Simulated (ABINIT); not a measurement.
## Run report: HfN, optical-spectrum calculation (part 1 of 2)

- system: HfN (F-43m, 2 atoms in the cell)
- method: Kohn-Sham DFT of a periodic cell, PBEsol, PseudoDojo NC SR PBEsol v0.4 stringent, no spin polarisation (ABINIT 10.8.3)

The structure derives from a Materials Project entry.

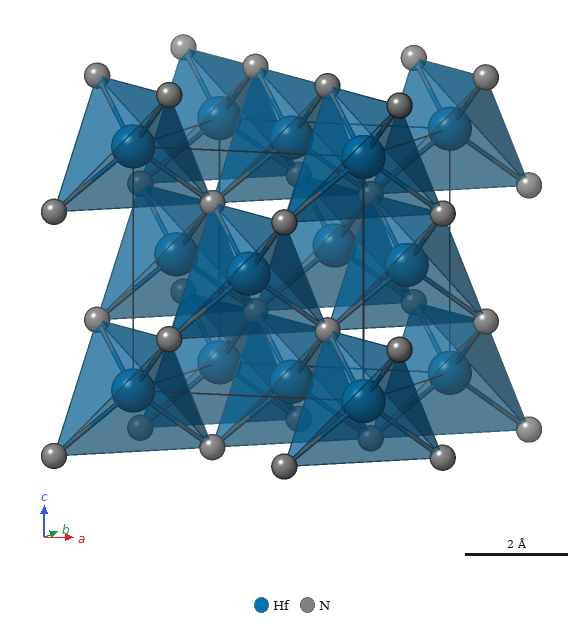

Figure 1. The input geometry (polyhedral view of the cell 4 times as large as that of the calculation, set on its symmetry axes, seen slightly off an axis; polyhedra are completed across the faces of the cell).

Input:
```
# Datasets
ndtset 3

# Pseudopotentials
pp_dirpath "./"
pseudos "Hf.upf, N.upf"

# Structure
acell 3*1.0
rprim
     0.0000000000     4.5978187077     4.5978187077
     4.5978187077     0.0000000000     4.5978187077
     4.5978187077     4.5978187077     0.0000000000
ntypat 2
znucl 72 7
natom 2
typat 1 2
chkprim 0
chksymtnons 0
tolsym 1.0e-6
xred
            0.0            0.0            0.0
            1/4            1/4            1/4

# Plane-wave basis
ecut 66.0
ecutsm 0.5

# k points
ngkpt 6 6 6
nshiftk 4
shiftk
     0.5000000000     0.5000000000     0.5000000000
     0.5000000000     0.0000000000     0.0000000000
     0.0000000000     0.5000000000     0.0000000000
     0.0000000000     0.0000000000     0.5000000000
istwfk *1

# Exchange and correlation
ixc -116133

# Bands and occupations
occopt 3
tsmear 0.00183747

# SCF cycle
nstep 80

# Output
iomode 3
prteig 0
prtebands 0

# Dataset 1: ground state
nband1 20
tolvrs1 1.0e-12
prtden1 1
prtwf1 0
kptopt1 1

# Dataset 2: empty bands at fixed density
iscf2 -3
getden2 1
nband2 26
nbdbuf2 4
tolwfr2 1.0e-12
nstep2 120
prtden2 0
kptopt2 1

# Dataset 3: wave functions and velocity matrix elements in the full zone
optdriver3 8
wfk_task3 "wfk_optics_fullbz"
getwfk3 2
nband3 22
kptopt3 1
prtevk3 1
inclvkb3 2
```

File optic.abi:
```
&FILES
 ddkfile_1 = 'runo_DS3_1_EVK.nc',
 ddkfile_2 = 'runo_DS3_2_EVK.nc',
 ddkfile_3 = 'runo_DS3_3_EVK.nc',
 wfkfile = 'runo_DS3_WFK.nc'
/
&PARAMETERS
 broadening = 0.005512,
 domega = 0.002,
 maxomega = 0.8,
 scissor = 0.000000,
 tolerance = 0.002
/
&COMPUTATIONS
 num_lin_comp = 1,
 lin_comp = 11,
 num_nonlin_comp = 0
/
```

Machine: 1 thread of Arm Neoverse V2, 24 GiB of memory available, shared host.

Launch command:
```bash
abinit run.abi > log 2>&1
optic optic.abi > optic.log 2>&1
```

Output:
```
.Version 10.8.3 of ABINIT
 DATASET    1 : space group F-4 3 m (#216); Bravais cF (face-center cubic)
================================================================================
 Values of the parameters that define the memory need for DATASET  1.
     intxc =       0    ionmov =       0      iscf =       7    lmnmax =       8
     lnmax =       8     mgfft =      48  mpssoang =       4    mqgrid =    3001
     natom =       2  nloc_mem =       1    nspden =       1   nspinor =       1
    nsppol =       1      nsym =      24    n1xccc =    2501    ntypat =       2
    occopt =       3   xclevel =       2
       mpw =        4998          nfft =      110592          nkpt =          28
================================================================================
================================================================================

 DATASET    2 : space group F-4 3 m (#216); Bravais cF (face-center cubic)
================================================================================
 Values of the parameters that define the memory need for DATASET  2.
     intxc =       0    ionmov =       0      iscf =      -3    lmnmax =       8
     lnmax =       8     mgfft =      48  mpssoang =       4    mqgrid =    3001
     natom =       2  nloc_mem =       1    nspden =       1   nspinor =       1
    nsppol =       1      nsym =      24    n1xccc =    2501    ntypat =       2
    occopt =       3   xclevel =       2
       mpw =        4998          nfft =      110592          nkpt =          28
================================================================================
================================================================================

 DATASET    3 : space group F-4 3 m (#216); Bravais cF (face-center cubic)
================================================================================
 Values of the parameters that define the memory need for DATASET  3.
     intxc =       0    ionmov =       0      iscf =       7    lmnmax =       8
     lnmax =       8     mgfft =      48  mpssoang =       4    mqgrid =    3001
     natom =       2  nloc_mem =       1    nspden =       1   nspinor =       1
    nsppol =       1      nsym =      24    n1xccc =    2501    ntypat =       2
    occopt =       3   xclevel =       2
       mpw =        4998          nfft =      110592          nkpt =          28
================================================================================
================================================================================

--------------------------------------------------------------------------------
------------- Echo of variables that govern the present computation ------------
--------------------------------------------------------------------------------
 -outvars: echo values of preprocessed input variables --------
            acell      1.0000000000E+00  1.0000000000E+00  1.0000000000E+00 Bohr
              amu      1.78490000E+02  1.40067400E+01
          chkprim           0
      chksymtnons           0
             ecut      6.60000000E+01 Hartree
           ecutsm      5.00000000E-01 Hartree
           getden1          0
           getden2          1
           getden3          0
           getwfk1          0
           getwfk2          0
           getwfk3          2
             iscf1          7
             iscf2         -3
             iscf3          7
              ixc     -116133
           jdtset        1    2    3
         kptrlatt        6   -6    6     -6    6    6     -6   -6    6
          kptrlen      5.51738245E+01
            natom           2
            nband1         20
            nband2         26
            nband3         22
           nbdbuf1          0
           nbdbuf2          4
           nbdbuf3          0
           ndtset           3
            ngfft          48      48      48
             nkpt          28
            nstep1         80
            nstep2        120
            nstep3         80
             nsym          24
           ntypat           2
           occopt           3
        optdriver1          0
        optdriver2          0
        optdriver3          8
           prtden1          1
           prtden2          0
           prtden3          1
        prtebands           0
           prteig           0
           prtevk1          0
           prtevk2          0
           prtevk3          1
            prtwf1          0
            prtwf2          1
            prtwf3          1
            rprim      0.0000000000E+00  4.5978187077E+00  4.5978187077E+00
                       4.5978187077E+00  0.0000000000E+00  4.5978187077E+00
                       4.5978187077E+00  4.5978187077E+00  0.0000000000E+00
           shiftk      5.00000000E-01  5.00000000E-01  5.00000000E-01
          spgroup         216
           tolsym      1.00000000E-06
           tolvrs1     1.00000000E-12
           tolvrs2     0.00000000E+00
           tolvrs3     0.00000000E+00
           tolwfr1     0.00000000E+00
           tolwfr2     1.00000000E-12
           tolwfr3     0.00000000E+00
           tsmear      1.83747000E-03 Hartree
            typat      1  2
         wfk_task1          0
         wfk_task2          0
         wfk_task3          7
           xangst      0.0000000000E+00  0.0000000000E+00  0.0000000000E+00
                       1.2165304392E+00  1.2165304392E+00  1.2165304392E+00
            xcart      0.0000000000E+00  0.0000000000E+00  0.0000000000E+00
                       2.2989093538E+00  2.2989093538E+00  2.2989093538E+00
             xred      0.0000000000E+00  0.0000000000E+00  0.0000000000E+00
                       2.5000000000E-01  2.5000000000E-01  2.5000000000E-01
            znucl       72.00000    7.00000

================================================================================

 chkinp: Checking input parameters for consistency, jdtset=   1.

 chkinp: Checking input parameters for consistency, jdtset=   2.

 chkinp: Checking input parameters for consistency, jdtset=   3.

================================================================================
== DATASET  1 ==================================================================

--- !DatasetInfo
iteration_state: {dtset: 1, }
dimensions: {natom: 2, nkpt: 28, mband: 20, nsppol: 1, nspinor: 1, nspden: 1, mpw: 4998, }
cutoff_energies: {ecut:  66.0, pawecutdg:  -1.0, }
electrons: {nelect:   3.10000000E+01, charge:   0.00000000E+00, occopt:   3.00000000E+00, tsmear:   1.83747000E-03, }
meta: {optdriver: 0, ionmov: 0, optcell: 0, iscf: 7, paral_kgb: 0, }
...

 Real(R)+Recip(G) space primitive vectors, cartesian coordinates (Bohr,Bohr^-1):
 R(1)=  0.0000000  4.5978187  4.5978187  G(1)= -0.1087472  0.1087472  0.1087472
 R(2)=  4.5978187  0.0000000  4.5978187  G(2)=  0.1087472 -0.1087472  0.1087472
 R(3)=  4.5978187  4.5978187  0.0000000  G(3)=  0.1087472  0.1087472 -0.1087472
 Unit cell volume ucvol=  1.9439519E+02 bohr^3
 Angles (23,13,12)=  6.00000000E+01  6.00000000E+01  6.00000000E+01 degrees

 getcut: wavevector=  0.0000  0.0000  0.0000  ngfft=  48  48  48
         ecut(hartree)=     66.000   => boxcut(ratio)=   2.01854

--- Pseudopotential description ------------------------------------------------
- pspini: atom type   1  psp file is ./Hf.upf
  72.00000  26.00000  180301                  znucl, zion, pspdat
12 -116133 3 -1 1656                          pspcod,pspxc,lmax,lloc,mmax
     nproj     2     2     2     2

- pspini: atom type   2  psp file is ./N.upf
   7.00000   5.00000  180301                  znucl, zion, pspdat
12 -116133 1 -1 1058                          pspcod,pspxc,lmax,lloc,mmax
     nproj     2     2     0     0

   1.26119698E+03                                ecore*ucvol(ha*bohr**3)
--------------------------------------------------------------------------------

================================================================================

--- !BeginCycle
iteration_state: {dtset: 1, }
solver: {iscf: 7, nstep: 80, nline: 4, wfoptalg: 0, }
tolerances: {tolvrs: 1.00E-12, }
...

     iter   Etot(hartree)      deltaE(h)  residm     vres2
 ETOT  1  -267.83091112528    -2.678E+02 1.018E+00 1.309E+05
 ETOT  2  -255.63834043059     1.219E+01 3.700E-01 4.074E+05
 ETOT  3  -288.87511577697    -3.324E+01 1.807E-01 5.509E+04
 ETOT  4  -293.29060088953    -4.415E+00 2.141E-02 1.283E+04
 ETOT  5  -293.14809182856     1.425E-01 1.928E-02 1.479E+04
 ETOT  6  -293.65198568590    -5.039E-01 2.925E-03 9.491E+03
 ETOT  7  -293.92728803155    -2.753E-01 6.054E-03 6.499E+03
 ETOT  8  -294.32395113664    -3.967E-01 4.866E-03 2.185E+03
 ETOT  9  -294.35008233373    -2.613E-02 2.687E-03 1.892E+03
 ETOT 10  -294.51761532394    -1.675E-01 1.551E-02 5.418E+00
 ETOT 11  -294.51839608470    -7.808E-04 5.610E-02 1.242E+00
 ETOT 12  -294.51853216123    -1.361E-04 8.843E-03 3.195E-02
 ETOT 13  -294.51853458362    -2.422E-06 1.771E-03 2.896E-03
 ETOT 14  -294.51853487304    -2.894E-07 6.113E-04 2.832E-04
 ETOT 15  -294.51853487740    -4.357E-09 1.769E-03 2.271E-04
 ETOT 16  -294.51853489781    -2.041E-08 9.598E-04 2.152E-05
 ETOT 17  -294.51853489968    -1.877E-09 2.012E-03 1.421E-08
 ETOT 18  -294.51853489968     7.788E-12 6.357E-04 4.337E-09
 ETOT 19  -294.51853489971    -3.587E-11 1.049E-03 5.440E-11
 ETOT 20  -294.51853489972    -7.446E-12 2.461E-04 1.942E-12
 ETOT 21  -294.51853489971     1.063E-11 3.622E-04 1.000E-14

 At SCF step   21       vres2   =  1.00E-14 < tolvrs=  1.00E-12 =>converged.

 Cartesian components of stress tensor (hartree/bohr^3)
  sigma(1 1)= -3.08580816E-06  sigma(3 2)=  0.00000000E+00
  sigma(2 2)= -3.08580816E-06  sigma(3 1)=  0.00000000E+00
  sigma(3 3)= -3.08580816E-06  sigma(2 1)=  0.00000000E+00
```

Cost: the ABINIT run behind this (2 atoms in its input) took 6.1 min of wall time on one thread of Arm Neoverse V2. The machine was shared with other jobs.
